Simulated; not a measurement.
# ScTa2: one candidate of a structure search, part 2 of 2

Aim: relax a trial structure of ScTa2 and see where it ends.

DFT PBE, scalar-relativistic, plane waves, PAW. Earlier steps stand in the parts before.

### Step 4. Full relaxation

Input file input.yaml:

```yaml
crystal:
  lattice:
    - [0.0, 3.26004865, 3.26004865]
    - [3.26004865, 0.0, 3.26004865]
    - [3.26004865, 3.26004865, 0.0]
  atoms:
    - { symbol: Sc, position: [0.0, 0.0, 0.0] }
    - { symbol: Ta, position: [0.75, 0.75, 0.75] }
    - { symbol: Ta, position: [0.25, 0.25, 0.25] }
basis:
  ecutwfc: 420
kpoints:
  mp_grid: { grid: [12, 12, 12] }
hamiltonian:
  xc: pbe
scf:
  occupations: { method: gaussian, width: 0.1 }
output:
  forces: true
  stress: true
  eigenvalues: true
relax:
  adjacent_minimum: "off"
  f_tol: 0.01
  max_steps: 80
  cell: { stress_tol: 0.05 }
```

Launch:

```console
> dft run input.yaml --threads 1 --pin off --max-ram 2560MiB --backend cpu --events-out ev --progress --plain --runs-dir out
```

What it wrote:

```text
Warning: RAYON_NUM_THREADS=1 ignored (pool sized by the plan → 1); use --threads N
Engine: dft, x86_64-unknown-linux-gnu
Pseudopotentials: kind: paw
Pseudopotential: Sc, paw, valence charge 11, recommended cutoff 420 eV (normal), Sc.paw
Pseudopotential: Ta, paw, valence charge 13, recommended cutoff 420 eV (normal), Ta.paw
Functional definition: PBE
  parameter kappa = 0.804
  parameter beta = 0.06672455060314922
  exchange = pbe_x(kappa = kappa, mu = beta*pi^2/3)
  correlation = pbe_c(beta = beta)
Crystal: 3 atoms, lattice volume = 69.295 Å³
Basis set: ecut = 420 eV, 1363 PW (Γ), exchange–correlation on 64×64×64 points (8 copies of the dense FFT grid, shifted against one another)
Bands: 23, of which v1, the nominal top of the filled ones, is band 19 counted from 1 (18 counted from 0)
Symmetry: 48 space group operations
Space group: Fm-3m (ITA 225), of the structure as read, at distance tolerance 4.1e-5 Å
k-points: 72 of 1728
Non-local potential: Sc, projectors of the file, l = 0: 3, l = 1: 2, l = 2: 3, l = 3: 1
Non-local potential: Ta, projectors of the file, l = 0: 3, l = 1: 2, l = 2: 2, l = 3: 1
PAW form: soft (Blöchl's): semilocal exchange-correlation on the pseudo side does not see the compensation charge
PAW one-centre angular grid: Sc, 590 points (default); XC on 64 Gauss nodes
PAW one-centre angular grid: Ta, 590 points (default); XC on 64 Gauss nodes
Initial density: superposition of atomic densities (neutral atoms: chi_scale 0, normalization atom), corrected by the library's trained network
Initial wavefunctions: pseudopotential atomic-orbital guess
Functional: x = pbe(κ = 0.804, μ = 0.2195149727645171), c = pbe(β = 0.06672455060314922)
SCF iter   1: F=—  HF=-21995.923131 eV  |F-HF|=—  |Δ(HF+E_count)|=         —  Δρ=7.18e-3  dr2=4.86e-2  ethr=1.77e-3  ⟨swp⟩=4.0  Hψ=7111  notcnv=0
preconditioner: auto → Kerker (q_TF=auto, 2.457 Å⁻¹)  [metal: Δε(μ)=0.002 eV  Ē_g=2.688 eV  σ=0.100 eV  W_gap=0.01  n_scr=14 (ndim 8)  ℏωp=16.1 eV  f_vac=0.000  D(μ)=5.37/eV (n_scr^D=58)]
SCF iter   2: F=—  HF=-21995.918109 eV  |F-HF|=—  |Δ(HF+E_count)|=   5.02e-3  Δρ=3.40e-3  dr2=8.61e-3  ethr=1.31e-4  ⟨swp⟩=1.0  Hψ=2233  notcnv=0
SCF iter   3: F=—  HF=-21995.917950 eV  |F-HF|=—  |Δ(HF+E_count)|=   1.58e-4  Δρ=7.30e-4  dr2=2.19e-4  ethr=2.33e-5  ⟨swp⟩=2.0  Hψ=2062  notcnv=0
SCF iter   4: F=—  HF=-21995.918074 eV  |F-HF|=—  |Δ(HF+E_count)|=   1.24e-4  Δρ=1.20e-4  dr2=7.91e-6  ethr=5.93e-7  ⟨swp⟩=2.2  Hψ=2160  notcnv=0
SCF iter   5: F=—  HF=-21995.918084 eV  |F-HF|=—  |Δ(HF+E_count)|=   9.87e-6  Δρ=2.38e-5  dr2=3.57e-7  ethr=2.14e-8  ⟨swp⟩=2.0  Hψ=2057  notcnv=0
SCF iter   6: F=-21995.918084 eV  HF=-21995.918084 eV  |F-HF|=1.64e-8  |Δ(HF+E_count)|=   4.05e-7  Δρ=5.64e-6  dr2=2.61e-8  ethr=2.70e-10  ⟨swp⟩=6.6  Hψ=6867  notcnv=0
SCF 1 converged in 6 iterations: F = -21995.918084 eV  dr2 = 2.61e-8
relax step   1: F+E_penalty+E_count = -21995.91808425 eV  Δ(F+E_penalty+E_count) = +0.000e0 eV  max|allowed force component| = 1.696e-17 eV/Å  Δτ_max = 0.0000 Å  P = -3.493 GPa  Ω = 69.295 Å³  (6 SCF iters, dr2 threshold 1.00e-7 eV, accepted)
Crystal: 3 atoms, lattice volume = 63.591 Å³
Basis set: ecut = 420 eV, 1243 PW (Γ), exchange–correlation on 64×64×64 points (8 copies of the dense FFT grid, shifted against one another)
Initial density: handed on by an earlier stage of this run
Initial wavefunctions: those handed on with the density
iter 1 solved again at ethr=2.13e-4 eV; its pass at ethr=3.10e-3 eV (dr2=7.88e-2 eV) is discarded
SCF iter   1: F=—  HF=-21995.926758 eV  |F-HF|=—  |Δ(HF+E_count)|=         —  Δρ=7.35e-3  dr2=7.97e-2  ethr=2.13e-4  ⟨swp⟩=1.0  Hψ=10107  notcnv=0
preconditioner: auto → Kerker (q_TF=auto, 2.493 Å⁻¹)  [metal: Δε(μ)=0.021 eV  Ē_g=2.908 eV  σ=0.100 eV  W_gap=0.11  n_scr=14 (ndim 8)  ℏωp=16.8 eV  f_vac=0.000  D(μ)=4.90/eV (n_scr^D=58)]
SCF iter   2: F=—  HF=-21995.916961 eV  |F-HF|=—  |Δ(HF+E_count)|=   9.80e-3  Δρ=3.40e-3  dr2=1.95e-2  ethr=2.13e-4  ⟨swp⟩=2.0  Hψ=1945  notcnv=0
SCF iter   3: F=—  HF=-21995.913164 eV  |F-HF|=—  |Δ(HF+E_count)|=   3.80e-3  Δρ=8.36e-4  dr2=1.15e-3  ethr=5.27e-5  ⟨swp⟩=2.0  Hψ=2037  notcnv=0
SCF iter   4: F=—  HF=-21995.912884 eV  |F-HF|=—  |Δ(HF+E_count)|=   2.80e-4  Δρ=2.80e-4  dr2=8.93e-5  ethr=3.11e-6  ⟨swp⟩=2.0  Hψ=2117  notcnv=0
SCF iter   5: F=—  HF=-21995.912882 eV  |F-HF|=—  |Δ(HF+E_count)|=   1.71e-6  Δρ=8.04e-5  dr2=4.83e-6  ethr=2.41e-7  ⟨swp⟩=2.0  Hψ=2125  notcnv=0
SCF iter   6: F=-21995.912884 eV  HF=-21995.912884 eV  |F-HF|=1.23e-7  |Δ(HF+E_count)|=   1.80e-6  Δρ=1.49e-5  dr2=1.35e-7  ethr=8.11e-10  ⟨swp⟩=4.0  Hψ=7437  notcnv=0
SCF 2 converged in 6 iterations: F = -21995.912884 eV  dr2 = 1.35e-7
relax step   2: F+E_penalty+E_count = -21995.91288417 eV  Δ(F+E_penalty+E_count) = +5.200e-3 eV  max|allowed force component| = 4.009e-17 eV/Å  Δτ_max = 0.0000 Å  P = +4.367 GPa  Ω = 63.591 Å³  energy of the carried Pulay correction = +1.259e-3 eV  (6 SCF iters, dr2 threshold 3.00e-7 eV, rejected (line search))
Crystal: 3 atoms, lattice volume = 66.639 Å³
Basis set: ecut = 420 eV, 1291 PW (Γ), exchange–correlation on 64×64×64 points (8 copies of the dense FFT grid, shifted against one another)
iter 1 solved again at ethr=6.97e-5 eV; its pass at ethr=3.10e-3 eV (dr2=2.58e-2 eV) is discarded
SCF iter   1: F=—  HF=-21995.954770 eV  |F-HF|=—  |Δ(HF+E_count)|=         —  Δρ=3.98e-3  dr2=2.52e-2  ethr=6.97e-5  ⟨swp⟩=1.0  Hψ=9857  notcnv=0
preconditioner: auto → Kerker (q_TF=auto, 2.473 Å⁻¹)  [metal: Δε(μ)=0.026 eV  Ē_g=2.798 eV  σ=0.100 eV  W_gap=0.15  n_scr=14 (ndim 8)  ℏωp=16.4 eV  f_vac=0.000  D(μ)=5.03/eV (n_scr^D=58)]
SCF iter   2: F=—  HF=-21995.951482 eV  |F-HF|=—  |Δ(HF+E_count)|=   3.29e-3  Δρ=1.80e-3  dr2=5.98e-3  ethr=6.81e-5  ⟨swp⟩=1.8  Hψ=1828  notcnv=0
SCF iter   3: F=—  HF=-21995.950303 eV  |F-HF|=—  |Δ(HF+E_count)|=   1.18e-3  Δρ=4.94e-4  dr2=4.06e-4  ethr=1.62e-5  ⟨swp⟩=2.0  Hψ=2037  notcnv=0
SCF iter   4: F=—  HF=-21995.950207 eV  |F-HF|=—  |Δ(HF+E_count)|=   9.57e-5  Δρ=1.51e-4  dr2=3.08e-5  ethr=1.10e-6  ⟨swp⟩=2.0  Hψ=2107  notcnv=0
SCF iter   5: F=—  HF=-21995.950209 eV  |F-HF|=—  |Δ(HF+E_count)|=   1.59e-6  Δρ=4.36e-5  dr2=1.52e-6  ethr=8.33e-8  ⟨swp⟩=2.0  Hψ=2049  notcnv=0
SCF iter   6: F=—  HF=-21995.950210 eV  |F-HF|=—  |Δ(HF+E_count)|=   8.34e-7  Δρ=1.04e-5  dr2=6.79e-8  ethr=4.10e-9  ⟨swp⟩=2.0  Hψ=2121  notcnv=0
SCF iter   7: F=—  HF=-21995.950210 eV  |F-HF|=—  |Δ(HF+E_count)|=   9.09e-8  Δρ=1.98e-6  dr2=2.12e-9  ethr=1.83e-10  ⟨swp⟩=2.0  Hψ=2093  notcnv=0
SCF iter   8: F=—  HF=-21995.950210 eV  |F-HF|=—  |Δ(HF+E_count)|=   3.12e-9  Δρ=3.39e-7  dr2=1.21e-10  ethr=5.74e-12  ⟨swp⟩=2.0  Hψ=2148  notcnv=0
SCF iter   9: F=-21995.950210 eV  HF=-21995.950210 eV  |F-HF|=0.00e0  |Δ(HF+E_count)|=  3.64e-11  Δρ=3.62e-8  dr2=4.11e-13  ethr=1.00e-12  ⟨swp⟩=5.9  Hψ=7095  notcnv=0
SCF 3 converged in 9 iterations: F = -21995.950210 eV  dr2 = 4.11e-13
relax step   3: F+E_penalty+E_count = -21995.95020960 eV  Δ(F+E_penalty+E_count) = -3.213e-2 eV  max|allowed force component| = 7.324e-17 eV/Å  Δτ_max = 0.0000 Å  P = -0.212 GPa  Ω = 66.639 Å³  energy of the carried Pulay correction = +5.732e-4 eV  (9 SCF iters, accepted)
Crystal: 3 atoms, lattice volume = 66.474 Å³
iter 1 solved again at ethr=1.87e-7 eV; its pass at ethr=3.10e-3 eV (dr2=6.94e-5 eV) is discarded
SCF iter   1: F=—  HF=-21995.950359 eV  |F-HF|=—  |Δ(HF+E_count)|=         —  Δρ=2.08e-4  dr2=6.82e-5  ethr=1.87e-7  ⟨swp⟩=2.0  Hψ=9472  notcnv=0
preconditioner: auto → Kerker (q_TF=auto, 2.474 Å⁻¹)  [metal: Δε(μ)=0.031 eV  Ē_g=2.798 eV  σ=0.100 eV  W_gap=0.17  n_scr=14 (ndim 8)  ℏωp=16.4 eV  f_vac=0.000  D(μ)=5.06/eV (n_scr^D=58)]
SCF iter   2: F=—  HF=-21995.950352 eV  |F-HF|=—  |Δ(HF+E_count)|=   6.83e-6  Δρ=9.11e-5  dr2=1.52e-5  ethr=1.84e-7  ⟨swp⟩=1.9  Hψ=1890  notcnv=0
SCF iter   3: F=—  HF=-21995.950349 eV  |F-HF|=—  |Δ(HF+E_count)|=   3.12e-6  Δρ=2.57e-5  dr2=1.21e-6  ethr=4.11e-8  ⟨swp⟩=2.0  Hψ=2002  notcnv=0
SCF iter   4: F=—  HF=-21995.950349 eV  |F-HF|=—  |Δ(HF+E_count)|=   2.91e-7  Δρ=9.60e-6  dr2=1.16e-7  ethr=3.28e-9  ⟨swp⟩=2.0  Hψ=2106  notcnv=0
iter 5 did not close the SCF: its close was put off for the readings that it lacked (scf_convergence_deferred on its scf_iter line)
SCF iter   5: F=-21995.950349 eV  HF=-21995.950349 eV  |F-HF|=1.19e-9  |Δ(HF+E_count)|=   2.64e-9  Δρ=3.01e-6  dr2=7.71e-9  ethr=3.13e-10  ⟨swp⟩=2.0  Hψ=2134  notcnv=0
SCF iter   6: F=-21995.950349 eV  HF=-21995.950349 eV  |F-HF|=8.00e-11  |Δ(HF+E_count)|=   1.95e-9  Δρ=5.87e-7  dr2=2.90e-10  ethr=2.08e-11  ⟨swp⟩=2.0  Hψ=4941  notcnv=0
SCF 4 converged in 6 iterations: F = -21995.950349 eV  dr2 = 2.90e-10
relax step   4: F+E_penalty+E_count = -21995.95034906 eV  Δ(F+E_penalty+E_count) = -1.395e-4 eV  max|allowed force component| = 6.708e-17 eV/Å  Δτ_max = 0.0000 Å  P = +0.012 GPa  Ω = 66.474 Å³  energy of the carried Pulay correction = +6.094e-4 eV  (6 SCF iters, dr2 threshold 1.12e-7 eV, accepted)
Initial wavefunctions: pseudopotential atomic-orbital guess (no wavefunctions were taken with the density)
iter 1 solved again at ethr=7.05e-9 eV; its pass at ethr=3.10e-3 eV (dr2=2.61e-6 eV) is discarded
SCF iter   1: F=—  HF=-21995.949794 eV  |F-HF|=—  |Δ(HF+E_count)|=         —  Δρ=6.31e-5  dr2=3.15e-7  ethr=7.05e-9  ⟨swp⟩=4.4  Hψ=12970  notcnv=0
preconditioner: auto → Kerker (q_TF=auto, 2.474 Å⁻¹)  [metal: Δε(μ)=0.031 eV  Ē_g=2.799 eV  σ=0.100 eV  W_gap=0.17  n_scr=14 (ndim 8)  ℏωp=16.4 eV  f_vac=0.000  D(μ)=5.06/eV (n_scr^D=58)]
SCF iter   2: F=—  HF=-21995.949797 eV  |F-HF|=—  |Δ(HF+E_count)|=   2.56e-6  Δρ=3.33e-5  dr2=9.42e-8  ethr=8.50e-10  ⟨swp⟩=1.4  Hψ=2134  notcnv=0
SCF iter   3: F=—  HF=-21995.949797 eV  |F-HF|=—  |Δ(HF+E_count)|=   1.17e-7  Δρ=1.69e-6  dr2=4.02e-10  ethr=2.55e-10  ⟨swp⟩=3.0  Hψ=3253  notcnv=0
SCF iter   4: F=—  HF=-21995.949797 eV  |F-HF|=—  |Δ(HF+E_count)|=  5.09e-10  Δρ=4.41e-7  dr2=7.29e-11  ethr=1.09e-12  ⟨swp⟩=2.1  Hψ=2194  notcnv=0
iter 5 did not close the SCF: its close was put off for the readings that it lacked (scf_convergence_deferred on its scf_iter line)
SCF iter   5: F=-21995.949797 eV  HF=-21995.949797 eV  |F-HF|=1.46e-11  |Δ(HF+E_count)|=  2.55e-11  Δρ=5.92e-8  dr2=2.05e-12  ethr=1.00e-12  ⟨swp⟩=1.0  Hψ=1656  notcnv=0
SCF iter   6: F=-21995.949797 eV  HF=-21995.949797 eV  |F-HF|=7.28e-12  |Δ(HF+E_count)|=  1.09e-11  Δρ=9.18e-9  dr2=5.64e-14  ethr=1.00e-12  ⟨swp⟩=4.0  Hψ=6552  notcnv=0
SCF 5 converged in 6 iterations: F = -21995.949797 eV  dr2 = 5.64e-14
relax step   5: F+E_penalty+E_count = -21995.94979705 eV  Δ(F+E_penalty+E_count) = +5.520e-4 eV  max|allowed force component| = 6.284e-17 eV/Å  Δτ_max = 0.0000 Å  P = +0.005 GPa  Ω = 66.474 Å³  stress off target by 4.71e-3 GPa  SCF on the basis re-selected at this cell (its energy is not comparable with the rows above)  (6 SCF iters)
basis re-selected at this cell: Δ(F+E_penalty+E_count) = +5.520e-4 eV, ΔP = -0.007 GPa vs the last step (what re-selecting the basis moved, of the pressure what is left beyond the Pulay correction that the steps carried, after the strain that the cell walked since its last selection, with what the two solves' SCF thresholds leave and, on support functions, any second-order correction that the steps lacked; it is no measure of the basis error at this ecutwfc). This SCF's stress stands 4.71e-3 GPa from its target on what of the cell is left free (relax.cell.stress_tol is 5.00e-2 GPa) and its largest allowed force component is 6.28e-17 eV/Å (relax.f_tol is 1.00e-2 eV/Å): within both
SCF converged after 6 iterations
Free energy (F): -21995.949797 eV
Harris-Foulkes:  -21995.949797 eV  (|F-HF|=7.28e-12)
Internal energy: -21995.924514 eV  (E = F + TS)
E sigma→0 (E₀):  -21995.937155 eV
Entropy (-TS):   -0.025283 eV (-8.428 meV/atom)
Fermi energy:    13.123510 eV
--- Per-component energies (eV) ---
  E_band       = -474.756053
  E_kinetic    = 991.003553
  E_local      = -2360.807701  (includes V_loc(G=0)·N_el)
  E_nonlocal   = 116.020452
  E_hartree    = 827.164623
  E_xc         = -538.205383
  E_vxc        = -533.361175  (∫ρ·V_xc dr)
  E_paw        = -17748.841279  (= ΣΔE_a)
  E_vpaw       = -341.940745  (= ΣTr[D̂ρ^β])
  E_aug_tail   = 0.000322  (compensation charges beyond the density's cutoff)
  E_ewald      = -3282.259100
  E_smearing   = -0.025283  (= −TS)
  E_closure    = 0.000000  (closes the sum)
  Σ components = -21995.949797   (vs F -21995.949797, Δ=0.00e0)
--- Forces (eV/Å), atoms counted from 1 ---
  atom   1  Sc    -0.00000000     0.00000000    -0.00000000
  atom   2  Ta     0.00000000     0.00000000     0.00000000
  atom   3  Ta    -0.00000000    -0.00000000    -0.00000000
  max |Σ_I F_I| component: 2.78e-17 eV/Å
--- Stress (GPa, compression-positive) ---
        0.004714      -0.000000      -0.000000
        0.000000       0.004714      -0.000000
       -0.000000      -0.000000       0.004714
  P = ⅓ Tr σ = 0.0047 GPa (0.047 kbar)
--- Band table (eV; the first three rows and the last of 72) ---
  k-point 0: bands = ["-54.6551", "-54.6228", "-34.8016", "-21.2383", "-21.2383", "-21.2383", "-21.0401", "-21.0401", "-21.0401", "-13.5826", "-13.5826", "-13.5826", "6.8257", "10.7526", "10.7526", "11.9343", "11.9343", "11.9343", "13.9351", "13.9351", "13.9351", "17.0706", "17.0706"]
  k-point 1: bands = ["-54.6546", "-54.6234", "-34.8018", "-21.2365", "-21.2353", "-21.2353", "-21.0437", "-21.0437", "-21.0422", "-13.5831", "-13.5818", "-13.5818", "6.9314", "10.8064", "10.8064", "11.8829", "11.9808", "11.9808", "13.8934", "13.8934", "13.9100", "16.7545", "16.8383"]
  k-point 2: bands = ["-54.6529", "-54.6250", "-34.8025", "-21.2304", "-21.2263", "-21.2263", "-21.0544", "-21.0544", "-21.0492", "-13.5843", "-13.5796", "-13.5796", "7.2418", "10.9663", "10.9663", "11.7719", "12.1125", "12.1125", "13.7324", "13.7762", "13.7762", "16.1001", "16.3217"]
  k-point 71: bands = ["-54.6387", "-54.6387", "-34.8063", "-21.2990", "-21.2685", "-21.1485", "-21.1485", "-20.9984", "-20.9954", "-13.5830", "-13.5830", "-13.5573", "10.2202", "10.2202", "10.9834", "11.4346", "12.8883", "12.8883", "13.3468", "13.8985", "13.8985", "13.9666", "15.0174"]
--- Relaxed structure (4 steps of the walk, 3 accepted, 1 SCFs on fresh bases) ---
  F+E_penalty+E_count = -21995.94979705 eV   max|allowed force component| = 6.284e-17 eV/Å   (the final SCF, on the basis selected at the relaxed cell)
  cell:  # Å, volume = 66.4740 Å³
    - [1.5286116098686765e-34, 3.215194009223908, 3.215194009223908]
    - [3.215194009223908, -3.1846075205597433e-35, 3.215194009223908]
    - [3.215194009223908, 3.215194009223908, 5.795985687418733e-34]
  atoms:
    - { symbol: Sc, position: [-3.980755818805972e-35, 1.2371753188881685e-35, 8.137152071485186e-35] }
    - { symbol: Ta, position: [0.75, 0.75, 0.75] }
    - { symbol: Ta, position: [0.25, 0.25, 0.25] }
```

Wall time 17 s (1 thread of Intel Xeon 6975P-C (Granite Rapids), shared host); peak memory 0.48 GiB.

Relaxation path:

```
step  energy from step 1 (eV/cell)  largest force component (eV/Å)  pressure (GPa)  volume (Å³)
   1                        0.0000                          0.0000           -3.49        69.30
   2                        0.0052                          0.0000            4.37        63.59
   3                       -0.0321                          0.0000           -0.21        66.64
   4                       -0.0323                          0.0000            0.01        66.47
   5                       -0.0317                          0.0000            0.00        66.47
```

Step 1 is the start. Step 5 repeats the geometry before it on a plane-wave basis chosen anew for that cell, so its energy need not be comparable with the rows above. Step 2 was tried and not accepted.

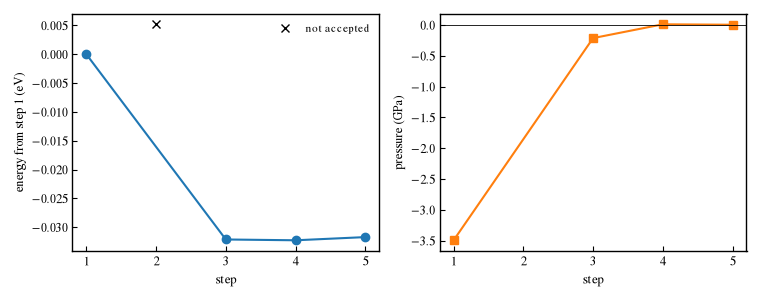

Energy and pressure along the relaxation.

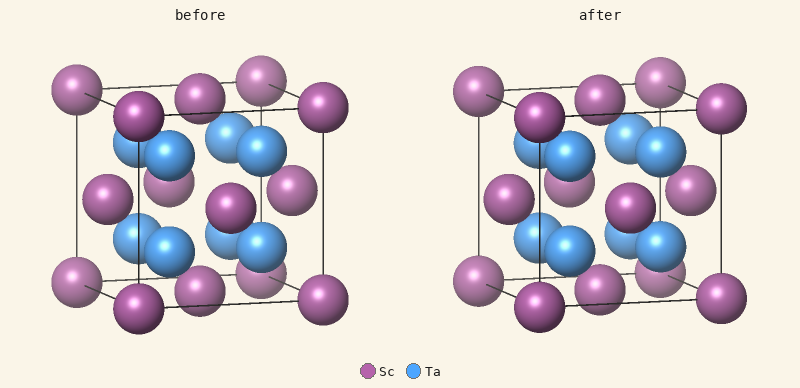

The structure before (left) and after (right) the relaxation, drawn at the same scale. The change is too small to see at this scale.

Lengths and angles in the start's conventional setting:

|  | before | after | change |
| --- | --- | --- | --- |
| a (Å) | 6.520 | 6.430 | -1.4 % |
| b (Å) | 6.520 | 6.430 | -1.4 % |
| c (Å) | 6.520 | 6.430 | -1.4 % |
| volume (Å³/atom) | 23.10 | 22.16 | -4.1 % |
| shortest distance (Å) | 2.823 | 2.784 | -1.4 % |
| space group (0.01 Å) | Fm-3m | Fm-3m | same |

Forces and stress were held to the start's 48 operations: a distortion of lower symmetry was not tested.

### Step 5. Results

This closing draws on all 2 parts. Changes of volume or cell count from the first structure of part 1.

```
                              quantity                                                                      value
symmetry at the end (tolerance 0.05 Å)                                                space group Fm-3m (No. 225)
                     conventional cell  a = 6.430 Å, b = 6.430 Å, c = 6.430 Å, α = 90.00°, β = 90.00°, γ = 90.00°
                                volume                                                              22.16 Å³/atom
              energy over the elements                                                              +1.46 eV/atom
                       gap on the mesh                                                               none (metal)
```

The space group Fm-3m (No. 225) is kept, and the volume per atom shrinks by 4.1 % from the first guess. The formation energy is positive, so the separate elements lie lower. No finished test with a distortion of lower symmetry is shown, so the end may be a saddle point. The runs treat Ta without spin-orbit coupling. Other magnetic orders were not searched.
